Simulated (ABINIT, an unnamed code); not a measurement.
# A GW chain in ABINIT: BAs (F-43m), part 3 of 3

Wanted: ground state, empty states, screening and self-energy for BAs (F-43m).

ABINIT 10.8.3.22 (patched build); LDA and many-body steps on it, plane waves. Known limits of the many-body steps: not at the basis limit; exchange with frozen shells missing; no spin-orbit coupling; coarse k mesh.

So far. Step 4 (Empty states on the mesh, 4×4×4 mesh, 37 bands): On this mesh the gap is 1.352 eV. The earlier step found 1.158 eV, so this mesh misses an edge. Step 5 (Screening, 4×4×4 mesh, 33 bands, screening to 119.7 eV): Local fields lower ε∞ by 9 %. On a Γ-centred mesh this coarse the value itself is usually too large, while a short band sum pulls it down.

**6. Self-energy, 4×4×4 mesh, 33 bands, screening to 119.7 eV**

The self-energy is evaluated for the states that the input lists, and the levels follow from it, in one-shot runs by the linearised quasiparticle equation.

This step: G0W0 on LDA, plane waves, norm-conserving pseudopotentials.

Input file run.abi:

```
acell 3*1.0 Angstrom
rprim 
  -0.000000000000 2.388500000000 2.388500000000
  2.388500000000 -0.000000000000 2.388500000000
  2.388500000000 2.388500000000 -0.000000000000
ntypat 2
znucl 5 33
natom 2
typat 1 2
xred 
  0.000000000000 0.000000000000 0.000000000000
  0.250000000000 0.250000000000 0.250000000000
pp_dirpath "pseudos"
pseudos "B.upf, As.upf"
ecut 34
ngkpt 4 4 4
nshiftk 1
shiftk 0 0 0
kptopt 1
chksymbreak 0
istwfk *1
occopt 1
irdwfk 1
optdriver 4
nband 33
gwcalctyp 0
ecutsigx 34
symsigma 1
nkptgw 2
kptgw 
  0.0000000000 0.0000000000 0.0000000000
  0.5000000000 0.5000000000 0.0000000000
bdgw 
  7 12
  8 11
ecuteps 4.4
irdscr 1
ppmodel 1
indata_prefix "in"
outdata_prefix "out"
tmpdata_prefix "tmp"
```

On the command line:

```sh
> abinit run.abi > log
```

Numbers of over 12 decimals in the logs are rounded to 6 here.

What it wrote:

```text
.Version 10.8.3.22 of ABINIT. v10.8.2 released Aug 2026.

 Symmetries : space group F-4 3 m (#216); Bravais cF (face-center cubic)
[... echo of the input left out ...]
== DATASET  1 ==================================================================
-   mpi_nproc: 1, omp_nthreads: -1 (-1 if OMP is not activated)

--- !DatasetInfo
iteration_state: {dtset: 1, }
dimensions: {natom: 2, nkpt: 8, mband: 33, nsppol: 1, nspinor: 1, nspden: 1, mpw: 1807, }
cutoff_energies: {ecut:  34.0, pawecutdg:  -1.0, }
electrons: {nelect:   1.80000000E+01, charge:   0.00000000E+00, occopt:   1.00000000E+00, tsmear:   1.00000000E-02, }

 SIGMA: Calculation of the GW corrections

 Based on a program developped by R.W. Godby, V. Olevano, G. Onida, and L. Reining.
 Incorporated in ABINIT by V. Olevano, G.-M. Rignanese, and M. Torrent.
.Using double precision arithmetic ; gwpc =  8

[... cell and pseudopotentials left out ...]
--------------------------------------------------------------------------------

 ==== K-mesh for the wavefunctions ====
 Number of points in the irreducible wedge :     8
[... list of points left out ...]
 Together with 24 symmetry operations and time-reversal symmetry
 yields    64 points in the full Brillouin Zone.

 ==== Q-mesh for screening function ====
 Number of points in the irreducible wedge :     8
[... list of points left out ...]
 Together with 24 symmetry operations and time-reversal symmetry
 yields    64 points in the full Brillouin Zone.

 vcoul_init : cutoff-mode = AUXILIARY_FUNCTION
 q-points for optical limit:   1
     1)      0.000010    0.000020    0.000030
 setmesh: FFT mesh size selected  =    36x   36x   36
          total number of points  =        46656

 Number of electrons calculated from density =   18.0000; Expected =   18.0000
 average of density, n =  0.097875
 r_s =    1.3461
 omega_plasma =   30.1780 [eV]

 === KS Band Gaps ===
  >>>> For spin  1
   Minimum direct gap =   3.2646 [eV], located at k-point      :   0.0000  0.0000  0.0000
   Fundamental gap    =   1.3515 [eV], Top of valence bands at :   0.0000  0.0000  0.0000
                                       Bottom of conduction at :   0.5000  0.5000  0.0000
 SIGMA fundamental parameters:
 PLASMON POLE MODEL  1
 number of plane-waves for SigmaX                 1807
 number of plane-waves for SigmaC and W             65
 number of plane-waves for wavefunctions          1807
 number of bands                                    33
 number of independent spin polarizations            1
 number of spinorial components                      1
 number of k-points in IBZ                           8
 number of q-points in IBZ                           8
 number of symmetry operations                      24
 number of k-points in BZ                           64
 number of q-points in BZ                           64
 number of frequencies for dSigma/dE                 9
 frequency step for dSigma/dE [eV]                0.25
 number of omega for Sigma on real axis              0
 max omega for Sigma on real axis  [eV]           0.00
 zcut for avoiding poles [eV]                     0.10

 EPSILON^-1 parameters (SCR file):
 dimension of the eps^-1 matrix on file             65
 dimension of the eps^-1 matrix used                65
 number of plane-waves for wavefunctions          1807
 number of bands                                    33
 number of q-points in IBZ                           8
 number of frequencies                               2
 number of real frequencies                          1
 number of imag frequencies                          1

 matrix elements of self-energy operator (all in [eV])

 Perturbative Calculation

--- !SelfEnergy_ee
iteration_state: {dtset: 1, }
kpoint     : [   0.000,    0.000,    0.000, ]
spin       : 1
KS_gap     :    3.265
QP_gap     :    4.091
Delta_QP_KS:    0.826
data: !SigmaeeData |
     Band     E0 <VxcDFT>   SigX SigC(E0)      Z dSigC/dE  Sig(E)    E-E0       E
        7   6.440 -13.886 -15.788   1.725   0.807  -0.239 -14.029  -0.144   6.297
        8   6.440 -13.886 -15.788   1.725   0.807  -0.239 -14.029  -0.144   6.297
        9   6.440 -13.886 -15.788   1.725   0.807  -0.239 -14.029  -0.144   6.297
       10   9.705 -12.825  -8.273  -3.709   0.810  -0.235 -12.143   0.683  10.388
       11   9.705 -12.825  -8.273  -3.709   0.810  -0.235 -12.143   0.683  10.388
       12   9.705 -12.825  -8.273  -3.709   0.810  -0.235 -12.143   0.683  10.388

--- !SelfEnergy_ee
iteration_state: {dtset: 1, }
kpoint     : [   0.500,    0.500,    0.000, ]
spin       : 1
KS_gap     :    5.421
QP_gap     :    6.639
Delta_QP_KS:    1.218
data: !SigmaeeData |
     Band     E0 <VxcDFT>   SigX SigC(E0)      Z dSigC/dE  Sig(E)    E-E0       E
        8   2.371 -12.908 -16.448   2.937   0.788  -0.268 -13.384  -0.476   1.896
        9   2.371 -12.908 -16.448   2.937   0.788  -0.268 -13.384  -0.476   1.896
       10   7.792 -11.361  -6.620  -3.835   0.820  -0.219 -10.618   0.743   8.535
       11   7.889 -11.104  -6.492  -3.805   0.817  -0.224 -10.445   0.659   8.548

== END DATASET(S) ==============================================================
================================================================================

 -outvars: echo values of variables after computation  --------
           etotal      0.0000000000E+00
            nband          33
             nkpt           8
          spgroup         216
 [... the other variables as echoed above ...]

 Calculation completed.
```

This step gave:

```yaml
g0w0_gap_on_the_points_computed: 2.238 eV
starting_gap_on_the_mesh: 1.352 eV
k_of_the_valence_top: 0, 0, 0
k_of_the_conduction_bottom: 0.5, 0.5, 0
z_at_the_valence_top: 0.807
z_at_the_conduction_bottom: 0.82
least_direct_g0w0_gap_on_the_computed_points: 4.091 eV
```

The gap on the mesh goes from 1.35 eV to 2.24 eV, a correction of +0.89 eV. The start differs from the 1.16 eV found before because the two sample other k points.

Limits: finite bands, cutoff and mesh; exchange with frozen shells missing; no spin-orbit coupling; coarse k mesh. v1 is the top filled band, c1 the lowest empty one. The levels before and after the correction (eV, zero at the valence-band top of each column):

|  | conduction bottom | valence top |
| --- | --- | --- |
| Kohn-Sham | 1.35 | 0.00 |
| G0W0 | 2.24 | 0.00 |

|  | level | energy (eV) |
| --- | --- | --- |
| Kohn-Sham | Γ v3-v1 | 0.000 |
| Kohn-Sham | Γ c1-c3 | 3.265 |
| Kohn-Sham | (0.5 0.5 0) v2-v1 | -4.069 |
| Kohn-Sham | (0.5 0.5 0) c1 | 1.352 |
| Kohn-Sham | (0.5 0.5 0) c2 | 1.449 |
| G0W0 | Γ v3-v1 | 0.000 |
| G0W0 | Γ c1-c3 | 4.091 |
| G0W0 | (0.5 0.5 0) v2-v1 | -4.401 |
| G0W0 | (0.5 0.5 0) c1 | 2.238 |
| G0W0 | (0.5 0.5 0) c2 | 2.251 |

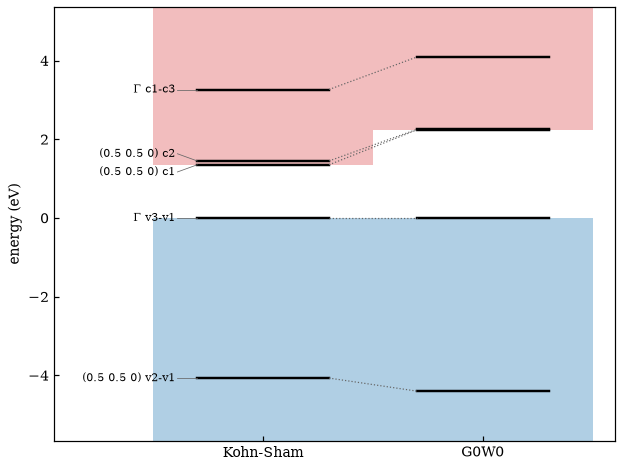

Levels before and after the correction. Shaded: valence and conduction bands.

**8. Results**

- LDA gap: 1.16 eV, indirect
- G0W0 gap on the mesh: 2.24 eV
- G0W0 gap over the zone (rigid shift): 2.04 eV
- GW settings: 4×4×4 mesh, 33 bands, screening to 119.7 eV, Godby-Needs plasmon pole
- known limits: not at the basis limit; exchange with frozen shells missing; no spin-orbit coupling; coarse k mesh

G0W0 moves the gap on the mesh from 1.35 eV to 2.24 eV (+0.89 eV), with Z of 0.81 and 0.82 at the edges. The mesh misses the band edges by 0.19 eV in all; a rigid shift gives 2.04 eV for the zone. Local fields lower the RPA ε∞ on this mesh from 15.46 to 14.10; a Γ-centred mesh this coarse tends to raise both, most where the direct gap is narrow, while a short band sum lowers them. Only 2 of the mesh's irreducible points were corrected, so a valley elsewhere could overtake. Against experiment, by G0W0@LDA: the gap of 2.04 eV lies +0.22 eV from the measured 1.82 eV (indirect, 300 K, 2019); the direct gap of 4.09 eV lies −0.03 eV from the measured 4.12 eV (direct, 300 K, 2019); the gap of 2.04 eV lies +0.02 eV from the measured 2.02 eV (indirect, 300 K, 2019). An exciton line or allowed optical edge lies below the quasiparticle gap by the binding energy; a forbidden edge can push the onset above it. The calculation has static nuclei and no excitons; a measured gap holds zero-point and thermal motion, which mostly lowers it. Bands and cutoff are finite, so the gap is not at the basis limit. The miss can reach some tenths of an eV and take either sign; the mesh is an error of its own. In the G0W0 run levels were corrected at 2 k points alone, so a gap called «on the mesh» is the least over those, and an edge elsewhere would be missed. A denser mesh or path gives a starting gap of 1.16 eV: the GW mesh misses a band edge, so its gaps are not the fundamental one. The 4×4×4 mesh is coarse for this cell, which bears on the long-range parts of exchange and screening. The norm-conserving file of at least one element keeps a d shell over frozen s and p shells of the same row. Exchange with those shells is missing from the self-energy, an error of 0.3 to 0.9 eV in cases checked, whose sign depends on which edge lies on those atoms. The many-body steps are scalar-relativistic: spin-orbit coupling is not in them.

[Paths, hosts, dates, memory and timing lines, banners, echoed tables and standing remarks are left out of the program output.]

[Logs are printed without paths, hosts, clocks, repeated set-up lines and the standing remarks that a program may print on its own settings, such as how far it seeks lower states.]

[Runs of the session that timed out or met a known fault of the program may be left out.]

[Hosts, paths, dates, database ids (printed as entryN), source tags and the programs' standing remarks are cut or masked in the printed files.]

[G0W0 gaps are taken among the corrected bands and points alone; a level outside them can change the order at an edge.]

[Where the unnamed code stands beside ABINIT at settings called matched, ABINIT's density can come from a denser mesh and the files from another edition; pairs whose starting gaps differed by over 0.03 eV were left out, so agreement reads better than it is.]
